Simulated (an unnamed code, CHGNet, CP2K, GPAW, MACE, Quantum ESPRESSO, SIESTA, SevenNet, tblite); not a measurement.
**Running MgAl2C2 (P-3m1) (90 atoms) with CP2K**

Aim: run MgAl2C2 (P-3m1) (90 atoms) in CP2K and see how near its forces come to a plane-wave reference.

Program: CP2K 2026.2. Level of theory: the method is named at each step. Results are calculated unless marked as measured.

## (1) The starting structure

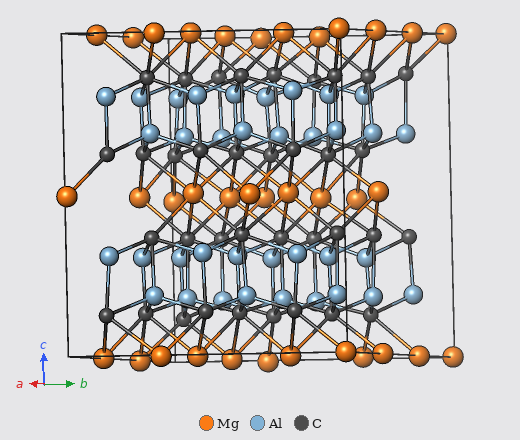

The cell as given, slightly off an axis (magnesium orange, aluminium light blue, carbon dark grey). Bonds to atoms that aren't drawn are left out. Some periodic images of atoms are drawn too.

The cell holds 90 atoms: 18 Mg, 36 Al and 36 C. Its edges and angles: a = 10.131 Å, b = 10.131 Å, c = 11.634 Å, α = 90.0°, β = 90.0°, γ = 120.0°. It derives from MgAl2C2 (P-3m1), repeated 3×3×2. MgAl2C2, space group P-3m1, structure from the Crystallography Open Database, 3 x 3 x 2 conventional cells; every coordinate displaced by a Gaussian of 0.01 Å. Then every atom was moved at random, 0.05 Å r.m.s. a Cartesian component.

The yardstick, on the same geometry:

```
method                                           : Kohn-Sham DFT, PBE, PAW, plane waves (unnamed code); cutoff 420 eV, Γ point, fermi-dirac smearing of 0.05 eV; PAW set soft_2
r.m.s. force component                           : 1.39 eV/Å
longest force                                    : 4.947 eV/Å
pressure                                         : 3.651 GPa
gap (highest filled to lowest empty level) : 1.826 eV
SCF cycles                                       : 8
time                                             : 9.1 s on 4 threads of Arm Neoverse V2, shared host
CPU time                                         : 34 s
```

## (2) PBE, DZVP-UZH, 1200/50 Ry, diagonalisation

Method: Kohn-Sham DFT, PBE, GTH-PBE pseudopotentials, Gaussian and plane waves, DZVP-MOLOPT (UZH set), diagonalisation.

File input.inp:

```
&GLOBAL
  PROJECT cell
  RUN_TYPE ENERGY_FORCE
  PRINT_LEVEL LOW
&END GLOBAL
&FORCE_EVAL
  METHOD QS
  STRESS_TENSOR ANALYTICAL
  &DFT
    BASIS_SET_FILE_NAME BASIS_MOLOPT_UZH
    POTENTIAL_FILE_NAME POTENTIAL_UZH
    &MGRID
      CUTOFF 1200
      REL_CUTOFF 50
      NGRIDS 5
    &END MGRID
    &QS
      EPS_DEFAULT 1.0E-12
    &END QS
    &SCF
      SCF_GUESS ATOMIC
      EPS_SCF 1.0E-06
      MAX_SCF 200
      ADDED_MOS 44
      &DIAGONALIZATION
        ALGORITHM STANDARD
      &END DIAGONALIZATION
      &SMEAR ON
        METHOD FERMI_DIRAC
        ELECTRONIC_TEMPERATURE [K] 580
      &END SMEAR
      &MIXING
        METHOD BROYDEN_MIXING
        ALPHA 0.15
        NBROYDEN 8
      &END MIXING
      &PRINT
        &RESTART OFF
        &END RESTART
      &END PRINT
    &END SCF
    &XC
      &XC_FUNCTIONAL PBE
      &END XC_FUNCTIONAL
    &END XC
    &PRINT
      &MULLIKEN ON
      &END MULLIKEN
      &HIRSHFELD ON
        SHAPE_FUNCTION DENSITY
      &END HIRSHFELD
      &MO ON
        EIGENVALUES T
        OCCUPATION_NUMBERS T
        MO_INDEX_RANGE 205 228
        &EACH
          QS_SCF 0
        &END EACH
        ADD_LAST NUMERIC
      &END MO
    &END PRINT
  &END DFT
  &SUBSYS
    &CELL
      A 10.13100 0.00000 0.00000
      B -5.06550 8.77370 0.00000
      C 0.00000 0.00000 11.63400
    &END CELL
    &COORD
      Mg -5.02766 8.73115 0.01384
      Al 0.05896 1.92513 2.14799
      Al 1.75352 1.01994 3.69368
      C -0.00957 1.89766 4.36054
      C 1.61144 1.02266 1.47833
      Mg 10.06540 0.05273 5.76779
      Al -0.05886 1.97584 7.98372
      Al 1.65844 1.00459 9.41796
      C 0.00426 1.93267 10.19697
      C 1.72723 0.86842 7.37526
      Mg 8.44819 2.91313 11.59526
      Al -1.65662 4.84256 2.06294
      Al -0.01459 3.84499 3.62062
      C -1.60637 4.83168 4.32494
      C -0.02811 3.85385 1.54907
      Mg -1.62066 2.93200 5.86621
      Al -1.60546 4.88116 7.99500
      Al 0.03070 3.75795 9.42447
      C -1.69289 4.95275 9.97569
      C -0.02011 3.88052 7.33652
      Mg -3.36228 5.91751 0.06608
      Al -3.43578 7.89466 2.25141
      Al -1.68630 6.81857 3.57920
      C -3.34247 7.81640 4.33297
      C -1.68858 6.94131 1.51998
      Mg -3.32059 5.82547 5.74941
      Al -3.33923 7.76692 8.04107
      Al -1.76821 6.83866 9.42645
      C -3.39601 7.80315 10.21267
      C -1.61336 6.78295 7.44529
      Mg 3.36273 0.00851 11.61399
      Al 3.33062 1.88907 2.16532
      Al 5.13753 0.92299 3.64109
      C 3.35898 1.96171 4.30563
      C 5.05973 0.96441 1.62504
      Mg 3.30058 0.10020 5.85981
      Al 3.35665 1.90907 7.97325
      Al 5.12725 0.98046 9.40167
      C 3.27864 1.97242 10.05783
      C 5.05284 1.00529 7.38270
      Mg 1.66326 2.88260 11.61329
      Al 1.62648 4.90090 2.08260
      Al 3.33705 3.86955 3.65436
      C 1.68620 4.91468 4.30458
      C 3.40711 3.93527 1.60247
      Mg 1.66802 2.94191 5.79920
      Al 1.71903 4.92380 7.95068
      Al 3.31547 3.89851 9.46310
      C 1.73443 4.79606 10.16951
      C 3.36461 3.92816 7.36013
      Mg -0.03090 5.85750 11.52441
      Al 0.06271 7.76630 2.11436
      Al 1.78108 6.78549 3.57350
      C 0.07730 7.85632 4.33227
      C 1.65444 6.80427 1.50032
      Mg 0.06854 5.81670 5.72625
[... 30 atom lines left out ...]
      Al 3.37621 7.82711 8.03607
      Al 5.05233 6.85437 9.47252
      C 3.44667 7.85457 10.00466
      C 5.10192 6.85533 7.34745
    &END COORD
    &KIND Mg
      BASIS_SET DZVP-MOLOPT-PBE-GTH-q10
      POTENTIAL GTH-PBE-q10
    &END KIND
    &KIND Al
      BASIS_SET DZVP-MOLOPT-PBE-GTH-q3
      POTENTIAL GTH-PBE-q3
    &END KIND
    &KIND C
      BASIS_SET DZVP-MOLOPT-PBE-GTH-q4
      POTENTIAL GTH-PBE-q4
    &END KIND
  &END SUBSYS
  &PRINT
    &FORCES ON
    &END FORCES
    &STRESS_TENSOR ON
    &END STRESS_TENSOR
  &END PRINT
&END FORCE_EVAL
```

Started as:

```
$ OMP_NUM_THREADS=2 cp2k.psmp -i input.inp > output.txt
```

Numbers of over 12 decimals in the logs are rounded to 6 here.

Output:

```text
CP2K| version string:                                       CP2K version 2026.2
 CP2K| Input file name                                                 input.inp
 GLOBAL| Basis set file name                                    BASIS_MOLOPT_UZH
 GLOBAL| Potential file name                                       POTENTIAL_UZH
 GLOBAL| Run type                                                   ENERGY_FORCE
 GLOBAL| Total number of message passing processes                             1
 GLOBAL| Number of threads for this process                                    2
 TOTAL NUMBERS AND MAXIMUM NUMBERS
  Total number of            - Atomic kinds:                                   3
                             - Atoms:                                         90
                             - Shell sets:                                    90
                             - Shells:                                       450
                             - Primitive Cartesian functions:                450
                             - Cartesian basis functions:                   1170
                             - Spherical basis functions:                   1098
  Maximum angular momentum of- Orbital basis functions:                        2
                             - Local part of the GTH pseudopotential:          2
                             - Non-local part of the GTH pseudopotential:      2
 SCF PARAMETERS         Density guess:                                    ATOMIC
                        max_scf:                                             200
                        eps_scf:                                        1.00E-06
                        added MOs                                        44    0
                        Mixing method:                            BROYDEN_MIXING
                                                charge density mixing in g-space
                        Smear method:                                FERMI_DIRAC
                        Electronic temperature [K]:                        580.0
                        Electronic temperature [a.u.]:                  1.84E-03
                        Accuracy threshold:                             1.00E-10
 Extrapolation method: initial_guess
 Number of electrons:                                                        432
 Number of occupied orbitals:                                                216
 Number of molecular orbitals:                                               260
 Number of orbital functions:                                               1098
 Number of independent orbital functions:                                   1098
 SCF WAVEFUNCTION OPTIMIZATION
  Step     Update method      Convergence         Total energy    Change
     1 NoMix/Diag. 0.15E+00    1.79504791     -1431.5146720300 -1.43E+03
     2 Broy./Diag. 0.15E+00    0.09923405     -1393.1345091966  3.84E+01
     3 Broy./Diag. 0.15E+00    0.18227562     -1408.1940793464 -1.51E+01
     4 Broy./Diag. 0.15E+00    0.02858192     -1421.1581525493 -1.30E+01
[...]
16 Broy./Diag. 0.15E+00    0.00000132     -1418.6614073934 -7.06E-05
    17 Broy./Diag. 0.15E+00    0.00000073     -1418.6614211496 -1.38E-05
  *** SCF run converged in    17 steps ***
  Electronic density on regular grids:       -431.9999999996        0.0000000004
  Core density on regular grids:              431.9999999995       -0.0000000005
  Total charge density on r-space grids:       -0.0000000001
  Total charge density g-space grids:          -0.0000000001
  Overlap energy of the core charge distribution:               5.46031e-09
  Self energy of the core charge distribution:              -3318.257851
  Core Hamiltonian energy:                                    973.968947
  Hartree energy:                                            1175.349447
  Exchange-correlation energy:                               -249.721964
  Electronic entropic energy:                                  -4.7193e-09
  Fermi energy:                                                 0.313054
  Total energy:                                             -1418.661421
  Total energy (extrapolated to T->0):                      -1418.661421
 MO| EIGENVALUES AND OCCUPATION NUMBERS
 MO|
 MO|  Index      Eigenvalue [a.u.]        Eigenvalue [eV]             Occupation
 MO|    205               0.250798               6.824554               2.000000
 MO|    206               0.255101               6.941639               2.000000
 MO|    207               0.255520               6.953062               2.000000
[...]
MO|    227               0.380505              10.354079               0.000000
 MO|    228               0.381620              10.384420               0.000000
 MO| Sum:                                                             432.000000
 MO| E(Fermi):            0.313054 a.u.          8.518624 eV
 !-----------------------------------------------------------------------------!
                     Mulliken Population Analysis
 #  Atom  Element  Kind  Atomic population                           Net charge
       1     Mg       1          9.123017                              0.876983
       2     Al       2          2.731108                              0.268892
       3     Al       2          2.789563                              0.210437
[...]
89     C        3          4.698459                             -0.698459
      90     C        3          4.685451                             -0.685451
 # Total charge                            432.000000                  0.000000
 !-----------------------------------------------------------------------------!
 !-----------------------------------------------------------------------------!
                           Hirshfeld Charges
  #Atom  Element  Kind  Ref Charge     Population                    Net charge
      1       Mg     1      10.000          9.615                         0.385
      2       Al     2       3.000          2.808                         0.192
      3       Al     2       3.000          2.825                         0.175
[...]
89       C      3       4.000          4.387                        -0.387
     90       C      3       4.000          4.381                        -0.381
  Total Charge                                                           -0.000
 !-----------------------------------------------------------------------------!
 ENERGY| Total FORCE_EVAL ( QS ) energy [hartree]          -1418.661442
 FORCES| Atomic forces [hartree/bohr]
 FORCES|   Atom     x               y               z               |f|
 FORCES|      1 -1.42060749E-02  3.68185000E-03 -2.14126821E-02   2.59590358E-02
 FORCES|      2 -3.23328078E-02 -7.96720817E-03 -3.75778744E-02   5.02093967E-02
 FORCES|      3 -2.39642122E-02 -4.45781744E-03  6.09321915E-02   6.56268814E-02
[...]
FORCES|     89 -2.55006735E-02 -3.50403276E-03 -1.10287317E-02   2.80034912E-02
 FORCES|     90 -9.42421280E-03 -4.02359398E-03  3.65825731E-02   3.79906535E-02
 FORCES| Sum    -1.29727360E-02 -1.26358941E-02 -2.12468202E-02
 FORCES| Total atomic force                                       2.79174689E-02
 STRESS| Analytical stress tensor [bar]
 STRESS|                        x                   y                   z
 STRESS|      x        5.14093291327E+04  -1.11691815727E+03  -2.90057396248E+03
 STRESS|      y       -1.11691815727E+03   5.56329239066E+04   2.58346275834E+03
 STRESS|      z       -2.90057396248E+03   2.58346275834E+03   5.71188089635E+03
 STRESS| 1/3 Trace                                             3.75847113119E+04
```

Hardware: 2 threads of Arm Neoverse V2, shared host.

Banners, paths, timers and routine set-up lines are dropped from the logs unmarked, and long logs keep their key lines alone; longer cuts are marked.

Compared with the plane-wave run:

| Item | Value |
| --- | --- |
| r.m.s. force component | 1.414 eV/Å |
| r.m.s. difference of force components | 196.2 meV/Å |
| longest difference of force vectors | 996.4 meV/Å |
| force difference over r.m.s. force | 14.12 % |
| slope of forces against the reference's | 1.007 |
| correlation of force components | 0.9904 |
| gap (highest filled to lowest empty level) | 1.773 eV |
| gap difference | -0.0528 eV |
| pressure | 3.759 GPa |
| pressure difference | 0.1072 GPa |

Length of the force difference by element (eV/Å):

```csv
element,atoms,mean,most
Al,36,0.057,0.10
C,36,0.27,0.29
Mg,18,0.61,1.00
```

Levels nearest the highest filled one (eV from it): -0.80, -0.68, -0.67, -0.64, -0.54, -0.50, -0.49, -0.46, -0.15, -0.13, 0.00, 0.00, 1.77, 1.82, 2.30, 2.40, 2.49, 2.52, 2.58, 2.61, 2.65, 2.71, 2.73, 2.76.

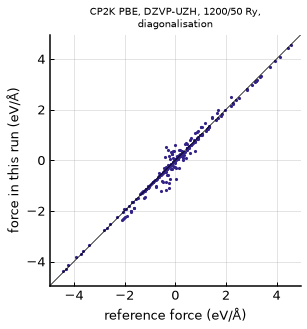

Force components against those of the reference; the line marks equality.

A closer look about Al83, which bears the longest force: 11 atoms, nearest first, numbered in the order of the input, with positions taken from that point.

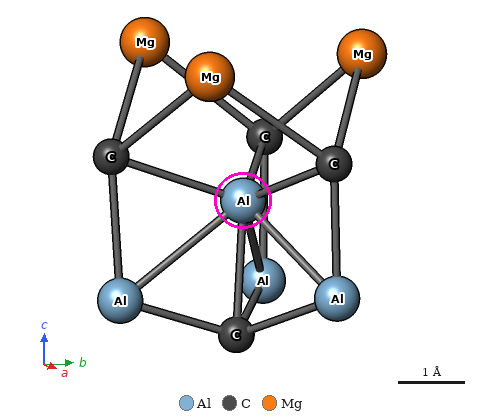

The atoms of the table, within 3.0 Å (arrows a, b, c point along x, y, z); some may hide others; the central atom is ringed.

```csv
atom,x,y,z,distance (Å),bonds,Hirshfeld charge (e),Fx,Fy,Fz (eV/Å)
Al83,0.00,0.00,0.00,0.00,4,0.19,0.02,-1.83,4.54
C84,-1.68,0.87,0.74,2.03,7,-0.38,0.21,0.08,-2.36
C85,0.06,-0.13,-2.05,2.05,7,-0.38,-0.58,1.27,1.17
C24,1.72,0.91,0.74,2.08,7,-0.37,-0.24,0.10,-2.25
C74,0.04,-2.12,0.76,2.25,7,-0.39,-0.35,1.30,-2.02
Al22,1.63,0.99,-1.34,2.33,4,0.19,1.28,-0.39,-3.58
Al82,-1.66,0.84,-1.46,2.36,4,0.19,-0.23,0.48,-2.67
Al72,0.06,-1.98,-1.45,2.46,4,0.19,-0.93,-1.18,-0.85
Mg6,-0.06,1.92,2.17,2.90,6,0.38,0.22,-0.86,0.39
Mg26,1.75,-1.08,2.15,2.98,6,0.39,-0.32,0.03,0.29
Mg86,-1.75,-1.02,2.26,3.04,6,0.38,0.38,-0.14,-1.16
```

Forces lie 14 % from the reference's.

The forces add up to 1.4 eV/Å instead of zero, usually a sign of too coarse a grid.

(Part 1 of 2 ends here.)

[Also dropped from logs without a mark: logging warnings of Python, and SIESTA's first energy breakdown and zero terms.]

[Logs are printed without paths, hosts, clocks, repeated set-up lines and the standing remarks that a program may print on its own settings, such as how far it seeks lower states.]

[Hosts, paths, dates, database ids (printed as entryN), source tags and the programs' standing remarks are cut or masked in the printed files.]

[This study's Quantum ESPRESSO runs used version 7.5.]
